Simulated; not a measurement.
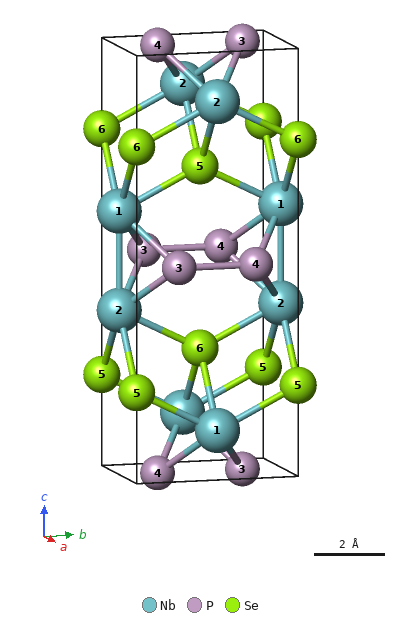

Figure 1. The input geometry (ball-and-stick view of the cell 2 times as large as that of the calculation, set on its symmetry axes, seen slightly off an axis; atoms are numbered from 1 in the order of the input). An atom can appear more than once, as a periodic image.

## NbPSe: geometry relaxation (part 1 of 2)

The run: geometry relaxation of NbPSe (Immm, 6 atoms in the cell). Method and program: DFT r2SCAN, scalar-relativistic, plane waves, PAW, no spin polarisation.

The structure derives from an entry of the Crystallography Open Database. Figures and captions count atoms from 1; the log counts them from 0 in places.

Input
```yaml
crystal:
  lattice:
    - [-1.7618826284, 2.4154685984, 6.2109530867]
    - [1.7618826284, -2.4154685984, 6.2109530867]
    - [1.7618826284, 2.4154685984, -6.2109530867]
  atoms:
    - { symbol: Nb, position: [0.6158587785, 0.1158587785, 0.5] }
    - { symbol: Nb, position: [0.3841412215, 0.8841412215, 0.5] }
    - { symbol: P, position: [0.7628308708, 0.5, 0.2628308708] }
    - { symbol: P, position: [0.2371691292, 0.5, 0.7371691292] }
    - { symbol: Se, position: [0.2128039094, 0.2128039094, 0.0] }
    - { symbol: Se, position: [0.7871960906, 0.7871960906, 0.0] }
basis:
  ecutwfc: 500
kpoints:
  mp_grid: { grid: [12, 12, 12] }
hamiltonian:
  xc: r2scan
scf:
  occupations: { method: gaussian, width: 0.1 }
output:
  forces: true
  stress: true
  eigenvalues: true
  write_density: true
  write_potential: true
  elf: true
  volumetric_format: npy
relax:
  adjacent_minimum: "off"
  f_tol: 0.005
  max_steps: 80
  cell: { stress_tol: 0.05 }
```

Run as:
```bash
dft run input.yaml --threads 1 --pin off --max-ram 2560MiB --backend cpu --events-out ev --progress --plain --runs-dir out
```

What the program printed
```
basis.fft_grid_basis auto: the FFT boxes are laid along the combinations [[1, -1, 0], [0, 1, 0], [0, 1, 1]] of the cell's own vectors, 5.980, 6.893 and 3.524 Å long. The dense box has 45×54×27 points. Along the cell's own vectors, as sized, it would have 54×54×54, 2.40 times as many. Of the 8 symmetry operations that the crystal satisfies within crystal.symmetry.tolerance (time reversal apart; of a slab, those that keep its plane) the dense box along the cell's own vectors carries 8, and the one as laid loses 6 of those. basis.fft_grid_basis: typed keeps the cell's own vectors: state it where this run's energies or levels are differenced outside the engine with another run's, or held beside a run that keeps those vectors. Those combinations have planes normal to reciprocal vector 3, as the cell's own vectors have. Each planar average written beside output.write_density, output.write_potential has a row for each plane of the box: 27. The volumetric files lie along those combinations, not along the cell's own vectors: a cube or XSF file states them, and fields.json those of NumPy files.
Engine: dft, x86_64-unknown-linux-gnu
Pseudopotentials: kind: paw
Pseudopotential: Nb, paw, valence charge 13, recommended cutoff 500 eV (meta_gga), Nb.paw
Pseudopotential: P, paw, valence charge 5, recommended cutoff 500 eV (meta_gga), P.paw
Pseudopotential: Se, paw, valence charge 16, recommended cutoff 500 eV (meta_gga), Se.paw
Functional definition: r2SCAN
  parameter k0 = 0.174
  parameter k1 = 0.065
  parameter a1 = 4.9479
  exchange = r2scan_x(k0 = k0, k1 = k1, a1 = a1)
  correlation = r2scan_c
Crystal: 6 atoms, lattice volume = 105.730 Å³
Basis set: ecut = 500 eV, 2709 PW (Γ), FFT grids on a1−a2, a2, a2+a3, exchange–correlation on 180×216×108 points (64 copies of the dense FFT grid, shifted against one another)
Bands: 41, of which v1, the nominal top of the filled ones, is band 34 counted from 1 (33 counted from 0)
Symmetry: 8 space group operations
Space group: Immm (ITA 71), of the structure as read, at distance tolerance 4.7e-5 Å
k-points: 280 of 1728
Non-local potential: Nb, projectors of the file, l = 0: 3, l = 1: 2, l = 2: 2, l = 3: 1
Non-local potential: P, projectors of the file, l = 0: 2, l = 1: 2, l = 2: 2
Non-local potential: Se, projectors of the file, l = 0: 2, l = 1: 2, l = 2: 3, l = 3: 1
PAW form: soft (Blöchl's): semilocal exchange-correlation on the pseudo side does not see the compensation charge
PAW frozen core: Nb, regenerated for the run's functional (the file was generated under x = pbe(κ = 0.804, μ = 0.2195149727645171), c = pbe(β = 0.06672455060314922))
PAW frozen core: P, regenerated for the run's functional (the file was generated under x = pbe(κ = 0.804, μ = 0.2195149727645171), c = pbe(β = 0.06672455060314922))
PAW frozen core: Se, regenerated for the run's functional (the file was generated under x = pbe(κ = 0.804, μ = 0.2195149727645171), c = pbe(β = 0.06672455060314922))
PAW one-centre angular grid: Nb, 590 points (default); XC on 160 Gauss nodes
PAW one-centre angular grid: P, 302 points (default); XC on 160 Gauss nodes
PAW one-centre angular grid: Se, 590 points (default); XC on 160 Gauss nodes
Initial density: superposition of atomic densities (neutral atoms: chi_scale 0, normalization atom), corrected by the library's trained network
Initial wavefunctions: pseudopotential atomic-orbital guess
Functional: x = r2scan, c = r2scan; τ floored in thin density (d = 2e-4 eV/Å³)
SCF iter   1: F=—  HF=-21606.813910 eV  |F-HF|=—  |Δ(HF+E_count)|=         —  Δρ=1.39e-2  dr2=3.80e-1  dr2_τ=7.18e-2  ethr=1.77e-3  ⟨swp⟩=6.8  Hψ=46592  notcnv=0
preconditioner: auto → Kerker (q_TF=auto, 2.535 Å⁻¹)  [metal: Δε(μ)=0.030 eV  Ē_g=8.120 eV  σ=0.100 eV  W_gap=0.17  n_scr=32 (ndim 8)  ℏωp=20.4 eV  f_vac=0.000  D(μ)=1.58/eV (n_scr^D=6)]
SCF iter   2: F=—  HF=-21606.835178 eV  |F-HF|=—  |Δ(HF+E_count)|=   2.13e-2  Δρ=5.51e-3  dr2=4.06e-2  dr2_τ=8.26e-3  ethr=5.59e-4  ⟨swp⟩=2.5  Hψ=18262  notcnv=0  defer=434
SCF iter   3: F=—  HF=-21606.837231 eV  |F-HF|=—  |Δ(HF+E_count)|=   2.05e-3  Δρ=2.51e-3  dr2=8.61e-3  dr2_τ=2.54e-4  ethr=5.97e-5  ⟨swp⟩=2.7  Hψ=18788  notcnv=0  defer=434
SCF iter   4: F=—  HF=-21606.838289 eV  |F-HF|=—  |Δ(HF+E_count)|=   1.06e-3  Δρ=6.15e-4  dr2=3.74e-4  dr2_τ=4.91e-5  ethr=1.27e-5  ⟨swp⟩=2.0  Hψ=14410  notcnv=0  defer=434
SCF iter   5: F=—  HF=-21606.838331 eV  |F-HF|=—  |Δ(HF+E_count)|=   4.20e-5  Δρ=2.73e-4  dr2=1.11e-4  dr2_τ=3.75e-6  ethr=5.50e-7  ⟨swp⟩=2.0  Hψ=20022  notcnv=0  defer=434
SCF iter   6: F=—  HF=-21606.838359 eV  |F-HF|=—  |Δ(HF+E_count)|=   2.76e-5  Δρ=7.72e-5  dr2=9.49e-6  dr2_τ=3.06e-7  ethr=1.63e-7  ⟨swp⟩=2.0  Hψ=15098  notcnv=0  defer=434
SCF iter   7: F=—  HF=-21606.838360 eV  |F-HF|=—  |Δ(HF+E_count)|=   1.12e-6  Δρ=1.96e-5  dr2=9.13e-7  dr2_τ=7.57e-8  ethr=1.40e-8  ⟨swp⟩=2.0  Hψ=15838  notcnv=0  defer=434
SCF iter   8: F=-21606.838360 eV  HF=-21606.838360 eV  |F-HF|=8.36e-9  |Δ(HF+E_count)|=   3.41e-8  Δρ=5.32e-6  dr2=5.14e-8  dr2_τ=1.47e-9  ethr=1.47e-10  ⟨swp⟩=13.0  Hψ=84921  notcnv=0
SCF 1 converged in 8 iterations: F = -21606.838360 eV  dr2 = 5.14e-8
  greatest PAW one-centre occupation: 1.000 electrons in one spin orbital (limit 2), on the Nb atom at site 1 (counted from 0), in its partial waves of l = 0
relax step   1: F+E_penalty+E_count = -21606.83835994 eV  Δ(F+E_penalty+E_count) = +0.000e0 eV  max|allowed force component| = 5.126e-2 eV/Å  Δτ_max = 0.0000 Å  P = -0.221 GPa  Ω = 105.730 Å³  (8 SCF iters, dr2 threshold 1.00e-7 eV, accepted)
Crystal: 6 atoms, lattice volume = 105.304 Å³
Basis set: ecut = 500 eV, 2689 PW (Γ), FFT grids on a1−a2, a2, a2+a3, exchange–correlation on 180×216×108 points (64 copies of the dense FFT grid, shifted against one another)
Initial density: handed on by an earlier stage of this run
Initial wavefunctions: those handed on with the density
iter 1 solved again at ethr=2.63e-6 eV; its pass at ethr=3.10e-3 eV (dr2=1.79e-3 eV) is discarded
SCF iter   1: F=—  HF=-21606.835762 eV  |F-HF|=—  |Δ(HF+E_count)|=         —  Δρ=1.09e-3  dr2=1.92e-3  dr2_τ=3.47e-3  ethr=2.63e-6  ⟨swp⟩=2.4  Hψ=51178  notcnv=0
preconditioner: auto → Kerker (q_TF=auto, 2.537 Å⁻¹)  [metal: Δε(μ)=0.005 eV  Ē_g=8.006 eV  σ=0.100 eV  W_gap=0.03  n_scr=32 (ndim 8)  ℏωp=20.5 eV  f_vac=0.000  D(μ)=1.90/eV (n_scr^D=6)]
SCF iter   2: F=—  HF=-21606.838277 eV  |F-HF|=—  |Δ(HF+E_count)|=   2.52e-3  Δρ=5.51e-4  dr2=4.11e-4  dr2_τ=2.62e-5  ethr=2.63e-6  ⟨swp⟩=2.0  Hψ=17640  notcnv=0
SCF iter   3: F=—  HF=-21606.838269 eV  |F-HF|=—  |Δ(HF+E_count)|=   7.74e-6  Δρ=2.42e-4  dr2=1.29e-4  dr2_τ=9.64e-6  ethr=6.05e-7  ⟨swp⟩=2.9  Hψ=20299  notcnv=0
SCF iter   4: F=—  HF=-21606.838269 eV  |F-HF|=—  |Δ(HF+E_count)|=   1.66e-7  Δρ=8.20e-5  dr2=1.16e-5  dr2_τ=2.62e-7  ethr=1.90e-7  ⟨swp⟩=2.0  Hψ=14522  notcnv=0
SCF iter   5: F=—  HF=-21606.838270 eV  |F-HF|=—  |Δ(HF+E_count)|=   1.19e-6  Δρ=2.78e-5  dr2=1.25e-6  dr2_τ=4.40e-8  ethr=1.71e-8  ⟨swp⟩=2.1  Hψ=16662  notcnv=0
SCF iter   6: F=-21606.838271 eV  HF=-21606.838271 eV  |F-HF|=1.21e-9  |Δ(HF+E_count)|=   2.10e-7  Δρ=1.21e-5  dr2=1.70e-7  dr2_τ=9.30e-9  ethr=8.82e-10  ⟨swp⟩=11.0  Hψ=96152  notcnv=0
SCF 2 converged in 6 iterations: F = -21606.838271 eV  dr2 = 1.70e-7
relax step   2: F+E_penalty+E_count = -21606.83827066 eV  Δ(F+E_penalty+E_count) = +8.928e-5 eV  max|allowed force component| = 6.649e-2 eV/Å  Δτ_max = 0.0098 Å  P = +0.354 GPa  Ω = 105.304 Å³  energy of the carried Pulay correction = +9.836e-5 eV  (6 SCF iters, dr2 threshold 6.00e-7 eV, rejected (line search))
Crystal: 6 atoms, lattice volume = 105.550 Å³
Basis set: ecut = 500 eV, 2697 PW (Γ), FFT grids on a1−a2, a2, a2+a3, exchange–correlation on 180×216×108 points (64 copies of the dense FFT grid, shifted against one another)
iter 1 solved again at ethr=9.81e-7 eV; its pass at ethr=3.10e-3 eV (dr2=6.67e-4 eV) is discarded
SCF iter   1: F=—  HF=-21606.838214 eV  |F-HF|=—  |Δ(HF+E_count)|=         —  Δρ=6.89e-4  dr2=6.96e-4  dr2_τ=1.28e-3  ethr=9.81e-7  ⟨swp⟩=2.3  Hψ=50036  notcnv=0
preconditioner: auto → Kerker (q_TF=auto, 2.536 Å⁻¹)  [metal: Δε(μ)=0.001 eV  Ē_g=7.996 eV  σ=0.100 eV  W_gap=0.01  n_scr=32 (ndim 8)  ℏωp=20.4 eV  f_vac=0.000  D(μ)=1.82/eV (n_scr^D=6)]
SCF iter   2: F=—  HF=-21606.839105 eV  |F-HF|=—  |Δ(HF+E_count)|=   8.91e-4  Δρ=3.47e-4  dr2=1.48e-4  dr2_τ=9.62e-6  ethr=9.81e-7  ⟨swp⟩=2.0  Hψ=17642  notcnv=0
SCF iter   3: F=—  HF=-21606.839104 eV  |F-HF|=—  |Δ(HF+E_count)|=   1.91e-6  Δρ=1.47e-4  dr2=4.27e-5  dr2_τ=3.42e-6  ethr=2.18e-7  ⟨swp⟩=2.9  Hψ=20662  notcnv=0
SCF iter   4: F=—  HF=-21606.839106 eV  |F-HF|=—  |Δ(HF+E_count)|=   2.70e-6  Δρ=5.03e-5  dr2=4.40e-6  dr2_τ=8.90e-8  ethr=6.28e-8  ⟨swp⟩=2.0  Hψ=14734  notcnv=0
SCF iter   5: F=—  HF=-21606.839106 eV  |F-HF|=—  |Δ(HF+E_count)|=   1.67e-7  Δρ=1.63e-5  dr2=5.15e-7  dr2_τ=1.55e-8  ethr=6.47e-9  ⟨swp⟩=2.1  Hψ=16350  notcnv=0
SCF iter   6: F=—  HF=-21606.839106 eV  |F-HF|=—  |Δ(HF+E_count)|=   3.02e-8  Δρ=7.88e-6  dr2=7.53e-8  dr2_τ=3.72e-9  ethr=7.57e-10  ⟨swp⟩=2.0  Hψ=20465  notcnv=0
SCF iter   7: F=—  HF=-21606.839106 eV  |F-HF|=—  |Δ(HF+E_count)|=   2.35e-8  Δρ=2.55e-6  dr2=1.16e-8  dr2_τ=5.32e-10  ethr=1.11e-10  ⟨swp⟩=2.0  Hψ=20445  notcnv=0
SCF iter   8: F=—  HF=-21606.839106 eV  |F-HF|=—  |Δ(HF+E_count)|=   1.08e-9  Δρ=6.88e-7  dr2=8.19e-10  dr2_τ=1.56e-11  ethr=1.70e-11  ⟨swp⟩=2.0  Hψ=15860  notcnv=0
SCF iter   9: F=—  HF=-21606.839106 eV  |F-HF|=—  |Δ(HF+E_count)|=  1.46e-10  Δρ=1.69e-7  dr2=6.28e-11  dr2_τ=1.23e-12  ethr=1.20e-12  ⟨swp⟩=2.0  Hψ=15553  notcnv=0
SCF iter  10: F=-21606.839106 eV  HF=-21606.839106 eV  |F-HF|=0.00e0  |Δ(HF+E_count)|=    0.00e0  Δρ=5.03e-8  dr2=4.67e-12  dr2_τ=6.62e-14  ethr=1.00e-12  ⟨swp⟩=6.9  Hψ=54532  notcnv=0
SCF 3 converged in 10 iterations: F = -21606.839106 eV  dr2 = 4.67e-12
relax step   3: F+E_penalty+E_count = -21606.83910612 eV  Δ(F+E_penalty+E_count) = -7.462e-4 eV  max|allowed force component| = 1.808e-2 eV/Å  Δτ_max = 0.0030 Å  P = +0.016 GPa  Ω = 105.550 Å³  energy of the carried Pulay correction = +4.148e-5 eV  (10 SCF iters, accepted)
Crystal: 6 atoms, lattice volume = 105.605 Å³
iter 1 solved again at ethr=3.26e-8 eV; its pass at ethr=3.10e-3 eV (dr2=2.22e-5 eV) is discarded
SCF iter   1: F=—  HF=-21606.839051 eV  |F-HF|=—  |Δ(HF+E_count)|=         —  Δρ=1.82e-4  dr2=2.50e-5  dr2_τ=5.55e-5  ethr=3.26e-8  ⟨swp⟩=3.6  Hψ=57987  notcnv=0
preconditioner: auto → Kerker (q_TF=auto, 2.535 Å⁻¹)  [metal: Δε(μ)=0.012 eV  Ē_g=7.992 eV  σ=0.100 eV  W_gap=0.07  n_scr=32 (ndim 8)  ℏωp=20.4 eV  f_vac=0.000  D(μ)=1.84/eV (n_scr^D=6)]
SCF iter   2: F=—  HF=-21606.839107 eV  |F-HF|=—  |Δ(HF+E_count)|=   5.53e-5  Δρ=1.11e-4  dr2=8.63e-6  dr2_τ=2.35e-7  ethr=3.26e-8  ⟨swp⟩=2.0  Hψ=17655  notcnv=0
SCF iter   3: F=—  HF=-21606.839105 eV  |F-HF|=—  |Δ(HF+E_count)|=   1.36e-6  Δρ=2.68e-5  dr2=1.18e-6  dr2_τ=2.04e-7  ethr=1.27e-8  ⟨swp⟩=3.0  Hψ=20928  notcnv=0
SCF iter   4: F=—  HF=-21606.839105 eV  |F-HF|=—  |Δ(HF+E_count)|=   1.04e-8  Δρ=1.06e-5  dr2=1.16e-7  dr2_τ=8.58e-9  ethr=1.74e-9  ⟨swp⟩=2.3  Hψ=16528  notcnv=0
SCF iter   5: F=-21606.839105 eV  HF=-21606.839105 eV  |F-HF|=7.06e-9  |Δ(HF+E_count)|=   2.14e-8  Δρ=3.30e-6  dr2=1.55e-8  dr2_τ=1.08e-9  ethr=3.00e-11  ⟨swp⟩=9.0  Hψ=74050  notcnv=0
SCF 4 converged in 5 iterations: F = -21606.839105 eV  dr2 = 1.55e-8
relax step   4: F+E_penalty+E_count = -21606.83910542 eV  Δ(F+E_penalty+E_count) = +7.017e-7 eV  max|allowed force component| = 9.844e-3 eV/Å  Δτ_max = 0.0018 Å  P = -0.031 GPa  Ω = 105.605 Å³  energy of the carried Pulay correction = +2.877e-5 eV  (5 SCF iters, dr2 threshold 2.04e-8 eV, accepted)
Crystal: 6 atoms, lattice volume = 105.576 Å³
iter 1 solved again at ethr=1.77e-8 eV; its pass at ethr=3.10e-3 eV (dr2=1.21e-5 eV) is discarded
SCF iter   1: F=—  HF=-21606.839127 eV  |F-HF|=—  |Δ(HF+E_count)|=         —  Δρ=1.05e-4  dr2=1.23e-5  dr2_τ=1.53e-5  ethr=1.77e-8  ⟨swp⟩=3.0  Hψ=51015  notcnv=0
preconditioner: auto → Kerker (q_TF=auto, 2.535 Å⁻¹)  [metal: Δε(μ)=0.009 eV  Ē_g=7.993 eV  σ=0.100 eV  W_gap=0.05  n_scr=32 (ndim 8)  ℏωp=20.4 eV  f_vac=0.000  D(μ)=1.84/eV (n_scr^D=6)]
SCF iter   2: F=—  HF=-21606.839141 eV  |F-HF|=—  |Δ(HF+E_count)|=   1.39e-5  Δρ=6.01e-5  dr2=4.12e-6  dr2_τ=4.51e-8  ethr=1.77e-8  ⟨swp⟩=2.0  Hψ=17643  notcnv=0
SCF iter   3: F=—  HF=-21606.839140 eV  |F-HF|=—  |Δ(HF+E_count)|=   4.63e-7  Δρ=1.27e-5  dr2=3.48e-7  dr2_τ=4.13e-8  ethr=6.05e-9  ⟨swp⟩=2.0  Hψ=20447  notcnv=0
SCF iter   4: F=—  HF=-21606.839140 eV  |F-HF|=—  |Δ(HF+E_count)|=   2.35e-8  Δρ=6.48e-6  dr2=5.26e-8  dr2_τ=4.22e-9  ethr=5.12e-10  ⟨swp⟩=2.0  Hψ=14711  notcnv=0
SCF iter   5: F=-21606.839140 eV  HF=-21606.839140 eV  |F-HF|=3.85e-9  |Δ(HF+E_count)|=   8.53e-9  Δρ=2.00e-6  dr2=8.41e-9  dr2_τ=9.77e-10  ethr=3.09e-11  ⟨swp⟩=9.0  Hψ=72332  notcnv=0
SCF 5 converged in 5 iterations: F = -21606.839140 eV  dr2 = 8.41e-9
relax step   5: F+E_penalty+E_count = -21606.83914031 eV  Δ(F+E_penalty+E_count) = -3.489e-5 eV  max|allowed force component| = 2.958e-3 eV/Å  Δτ_max = 0.0013 Å  P = -0.006 GPa  Ω = 105.576 Å³  energy of the carried Pulay correction = +3.541e-5 eV  (5 SCF iters, dr2 threshold 2.10e-8 eV, accepted)
Initial wavefunctions: pseudopotential atomic-orbital guess (no wavefunctions were taken with the density)
iter 1 solved again at ethr=1.22e-7 eV; its pass at ethr=3.10e-3 eV (dr2=8.28e-5 eV) is discarded
SCF iter   1: F=—  HF=-21606.839104 eV  |F-HF|=—  |Δ(HF+E_count)|=         —  Δρ=9.85e-6  dr2=1.18e-8  dr2_τ=3.68e-8  ethr=1.22e-7  ⟨swp⟩=3.9  Hψ=81085  notcnv=0
eigensolver tolerance schedule: the retry pair's looser diagonalisation over-reported the residual by 7010.39 of it (diagonalisation noise at 0.38 of the residual, at the tolerance the schedule requests for it); recorded, not acted on — ethr = c·dr2/N_el stays at c = 1.0e-1
SCF iter   2: F=—  HF=-21606.839104 eV  |F-HF|=—  |Δ(HF+E_count)|=   2.95e-7  Δρ=5.13e-6  dr2=5.42e-9  dr2_τ=6.02e-9  ethr=1.74e-11  ⟨swp⟩=3.0  Hψ=24342  notcnv=0
SCF iter   3: F=—  HF=-21606.839105 eV  |F-HF|=—  |Δ(HF+E_count)|=   1.39e-7  Δρ=1.29e-6  dr2=1.77e-9  dr2_τ=2.50e-10  ethr=7.97e-12  ⟨swp⟩=2.5  Hψ=16733  notcnv=0
SCF iter   4: F=—  HF=-21606.839105 eV  |F-HF|=—  |Δ(HF+E_count)|=   3.62e-9  Δρ=5.89e-7  dr2=2.44e-10  dr2_τ=6.94e-11  ethr=2.60e-12  ⟨swp⟩=2.1  Hψ=15669  notcnv=0
SCF iter   5: F=-21606.839105 eV  HF=-21606.839105 eV  |F-HF|=2.18e-11  |Δ(HF+E_count)|=   1.65e-9  Δρ=9.74e-8  dr2=1.93e-11  dr2_τ=4.92e-12  ethr=1.00e-12  ⟨swp⟩=6.0  Hψ=60541  notcnv=0
SCF 6 converged in 5 iterations: F = -21606.839105 eV  dr2 = 1.93e-11
relax step   6: F+E_penalty+E_count = -21606.83910457 eV  Δ(F+E_penalty+E_count) = +3.574e-5 eV  max|allowed force component| = 2.951e-3 eV/Å  Δτ_max = 0.0000 Å  P = -0.006 GPa  Ω = 105.576 Å³  stress off target by 1.28e-2 GPa  SCF on the basis re-selected at this cell (its energy is not comparable with the rows above)  (5 SCF iters)
```

Time and hardware: a run of the r2SCAN cell relaxation behind this (6 atoms in its input) needed 4.7 min (wall time) on one thread of AMD EPYC 9R45 (Zen 5), with a peak memory of 1.4 GiB. The host was shared, so the time is rough. The program was a development build.
